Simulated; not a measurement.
# The Ca-Mg system: small convex hull, by script

Aim: a small convex hull, for the Ca-Mg system, run from a script.

Program: an electronic-structure code, driven from Python. Level of theory: DFT PBEsol, plane waves, PAW. These are calculated values, not measurements.

## 1. Starting point

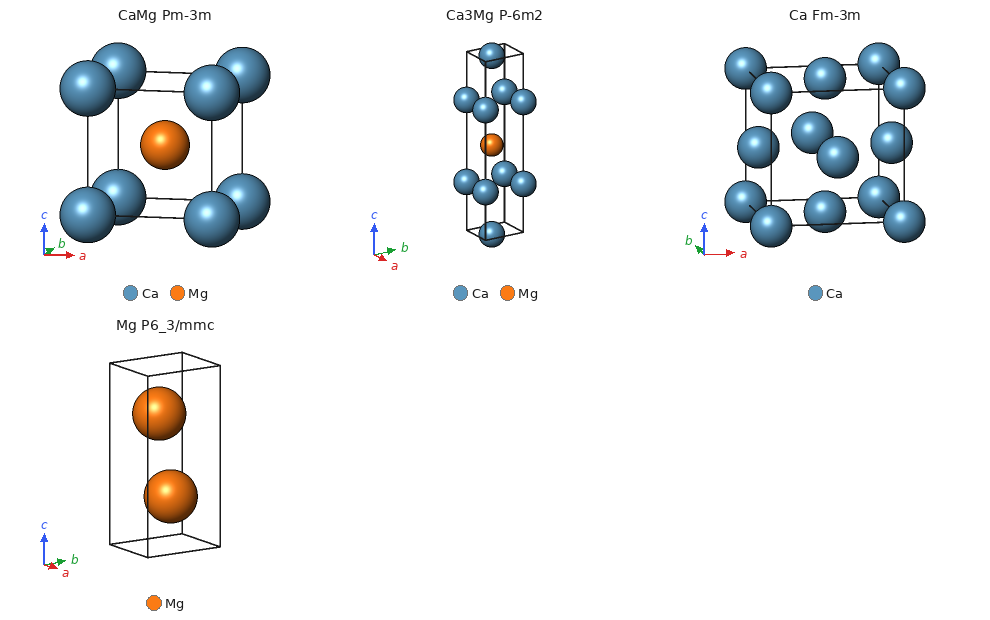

The starting structures, one conventional cell each, each at its own scale.

No structure file is read: the coordinates are typed or built in the script.

## 2. The code

File camg.py:

```python
"""Stability of Ca-Mg compounds against each other, after relaxing atoms and volume at fixed cell shape."""

from collections import Counter
import warnings

import dft as az
import pandas as pd
from pymatgen.analysis.phase_diagram import PDEntry, PhaseDiagram
from pymatgen.core import Composition


def ground_state(name, crystal):
    calc = (
        crystal.calculation()
        .scf(tolerance=1e-07)
        .functional("PBEsol")
        .basis(500)
        .kpoints(spacing=0.3)
        .occupations("fermi_dirac", width=0.1)
    )
    calc = calc.relax(force_tolerance=0.02, fix_cell=["shape"])
    return calc.run(threads=1)


def counts(outcome):
    return Counter(site.symbol for site in outcome.lattice.sites)

warnings.simplefilter("ignore", az.DeckWarning)

phases = {}
camg_pm_3m = (
    az.Lattice.cubic(3.966138)
    .space_group(221)
    .atom("Ca", (0.0, 0.0, 0.0))
    .atom("Mg", (0.5, 0.5, 0.5))
)
phases["CaMg Pm-3m"] = camg_pm_3m
ca3mg_p_6m2 = (
    az.Lattice.from_parameters(3.815742, 3.815742, 11.979622, alpha=90, beta=90, gamma=120)
    .space_group(187)
    .atom("Ca", (2 / 3, 1 / 3, 0.0))
    .atom("Ca", (0.0, 0.0, 0.270473))
    .atom("Mg", (2 / 3, 1 / 3, 0.5))
)
phases["Ca3Mg P-6m2"] = ca3mg_p_6m2
ca = (
    az.Lattice.fcc(5.5884)
    .space_group(225)
    .atom("Ca", (0.0, 0.0, 0.0))
    .primitive()
)
phases["Ca"] = ca
mg = (
    az.Lattice.from_parameters(3.2093, 3.2093, 5.2103, alpha=90.0, beta=90.0, gamma=120.0)
    .atom("Mg", (1 / 3, 2 / 3, 0.25))
    .atom("Mg", (2 / 3, 1 / 3, 0.75))
)
phases["Mg"] = mg

done = {name: ground_state(name, crystal) for name, crystal in phases.items()}

entries = [PDEntry(Composition(dict(counts(o))), o.report["energy_sigma0_ev"], name=name) for name, o in done.items()]
diagram = PhaseDiagram(entries)
rows = [(e.name, e.composition.get_atomic_fraction("Mg"), diagram.get_form_energy_per_atom(e), diagram.get_e_above_hull(e)) for e in entries]
rows.sort(key=lambda row: row[1])
print(pd.DataFrame(rows, columns=["phase", "x(Mg)", "E_form (eV/atom)", "above hull (eV/atom)"]).round(4).to_string(index=False))
print("on the hull of these phases:", ", ".join(row[0] for row in rows if row[3] < 1e-6))
```

## 3. Running it

The run is started by

```bash
$ python camg.py
```

The log of the run:

```text
      phase  x(Mg)  E_form (eV/atom)  above hull (eV/atom)
         Ca   0.00            0.0000                0.0000
Ca3Mg P-6m2   0.25            0.0459                0.0837
 CaMg Pm-3m   0.50           -0.0755                0.0000
         Mg   1.00            0.0000                0.0000
on the hull of these phases: Ca, CaMg Pm-3m, Mg
```

It took 34 s on 1 thread of Arm Neoverse V1, shared host; peak memory 0.6 GiB.

Lines on the test bed's own set-up are left out of the output.

## 4. The engine's runs

One row for each of the 4 runs:

```
run           system  space group at the end  energy (eV/atom)  from the elements (meV/atom)  final volume (Å³/atom)  pressure (GPa)  SCF cycles in all  CPU time (s)
  1   CaMg (2 atoms)                   Pm-3m        -1852.9767                         -75.5                   30.37            0.01                 16             4
  2  Ca3Mg (4 atoms)                   P-6m2        -1823.2738                          45.9                   36.43            0.01                 22            21
  3      Ca (1 atom)                   Fm-3m        -1793.7382                           0.0                   40.63            0.00                 19           2.5
  4     Mg (2 atoms)                P6_3/mmc        -1912.0643                           0.0                   22.53            0.01                 14           3.6
```

Energies are extrapolated to zero smearing width, as in the script. Totals carry meaning only in balanced differences at one level of theory.

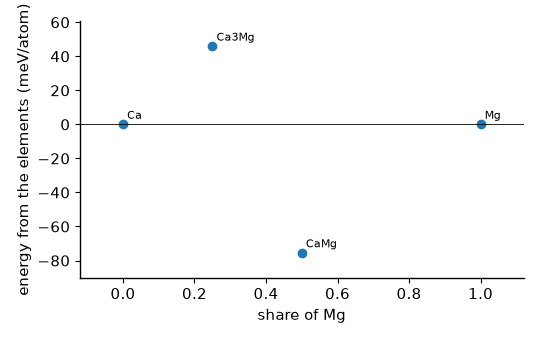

Energy from the elements against composition.

## 5. How the relaxation of run 1 went

The steps of the relaxation:

| step | energy from step 1 (eV/cell) | largest force component (eV/Å) | pressure (GPa) | volume (Å³) |
| --- | --- | --- | --- | --- |
| 1 | 0.0000 | 0.0000 | -0.66 | 62.39 |
| 2 | -0.0029 | 0.0000 | -0.26 | 61.39 |
| 3 | -0.0034 | 0.0000 | 0.01 | 60.74 |
| 4 | -0.0034 | 0.0000 | 0.01 | 60.74 |

Step 1 is the start. Step 4 repeats the geometry before it on a plane-wave basis chosen anew for that cell, so its energy need not be comparable with the rows above.

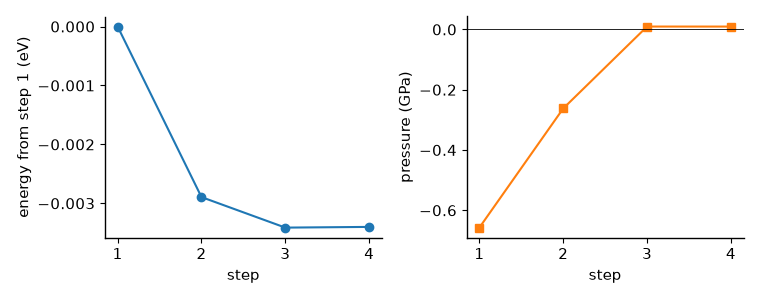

Energy and pressure along the relaxation.

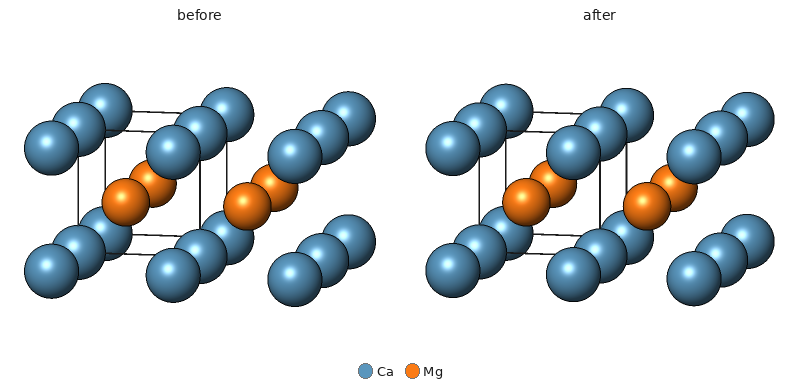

The structure before (left) and after (right) the relaxation, drawn at the same scale. The change is too small to see at this scale.

|  | before | after | change |
| --- | --- | --- | --- |
| a (Å) | 3.966 | 3.931 | -0.9 % |
| b (Å) | 3.966 | 3.931 | -0.9 % |
| c (Å) | 3.966 | 3.931 | -0.9 % |
| volume (Å³/atom) | 31.19 | 30.37 | -2.6 % |
| shortest distance (Å) | 3.435 | 3.404 | -0.9 % |
| space group (0.01 Å) | Pm-3m | Pm-3m | same |

Forces and stress were held to the start's 48 operations: a distortion of lower symmetry was not tested.

## 6. The relaxation of run 4, step by step

The steps of the relaxation:

| step | energy from step 1 (eV/cell) | largest force component (eV/Å) | pressure (GPa) | volume (Å³) |
| --- | --- | --- | --- | --- |
| 1 | 0.0000 | 0.0000 | -1.08 | 46.47 |
| 2 | -0.0047 | 0.0000 | -0.22 | 45.34 |
| 3 | -0.0049 | 0.0000 | 0.01 | 45.06 |
| 4 | -0.0049 | 0.0000 | 0.01 | 45.06 |

Step 1 is the start. Step 4 repeats the geometry before it on a plane-wave basis chosen anew for that cell, so its energy need not be comparable with the rows above.

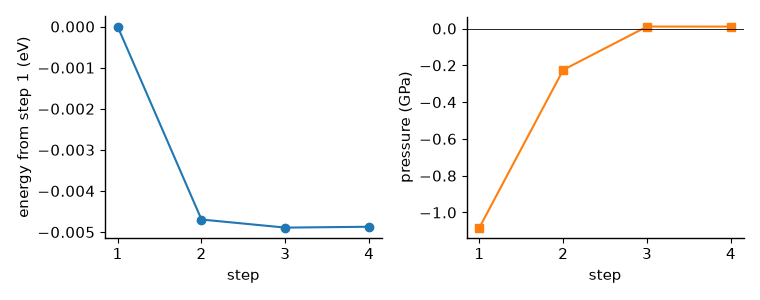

Energy and pressure along the relaxation.

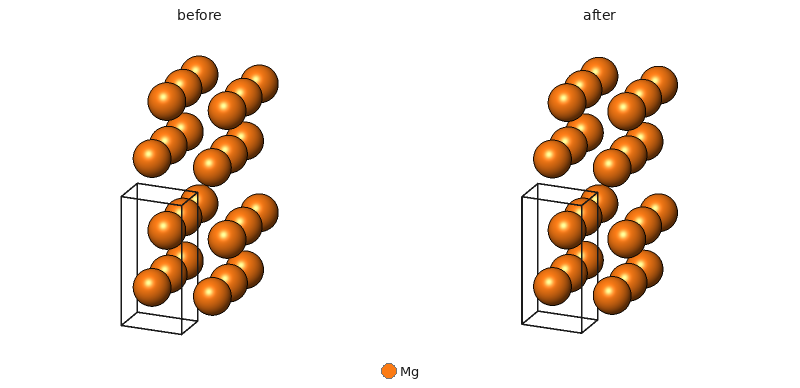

The structure before (left) and after (right) the relaxation, drawn at the same scale. The change is too small to see at this scale.

|  | before | after | change |
| --- | --- | --- | --- |
| a (Å) | 3.209 | 3.176 | -1.0 % |
| b (Å) | 3.209 | 3.176 | -1.0 % |
| c (Å) | 5.210 | 5.157 | -1.0 % |
| volume (Å³/atom) | 23.24 | 22.53 | -3.1 % |
| shortest distance (Å) | 3.197 | 3.164 | -1.0 % |
| space group (0.01 Å) | P6_3/mmc | P6_3/mmc | same |

Forces and stress were held to the start's 24 operations: a distortion of lower symmetry was not tested.

## 7. Results

| quantity | value |
| --- | --- |
| on the hull of these phases | Ca, CaMg Pm-3m, Mg |
| runs compared | 4 |
| energy of CaMg (run 1) from the elements | -76 meV/atom |
| energy of Ca3Mg (run 2) from the elements | 46 meV/atom |

Among these few phases the hull runs through Ca, CaMg Pm-3m, Mg; other phases, not tried, may lie lower. CaMg lies 76 meV/atom below its elements, the most of the cells tried. In CPU time, run 2 (Ca3Mg (4 atoms)) cost about 8.5 times as much as run 3 (Ca (1 atom)). In run 1, over 2 moves the cell shrank by 2.6 % in volume, and the space group stayed Pm-3m. In run 4, the volume shrank by 3.1 % over 2 moves, and the space group stayed P6_3/mmc. Notes:
- For the metals among these cells the mesh is coarse, so their volumes and pressures are rough.
- The program warned that this SCF threshold is loose for forces or stresses.
- Atoms and volume are relaxed with the cell's shape held, which in cells of lower than cubic symmetry can hide stresses and shift volumes.
- Differences under about 40 meV an atom lie within the error of mesh and functional, so such verdicts may flip; only the cells listed enter the hull. Whether this is the phase that is stable at ambient conditions was not tested.
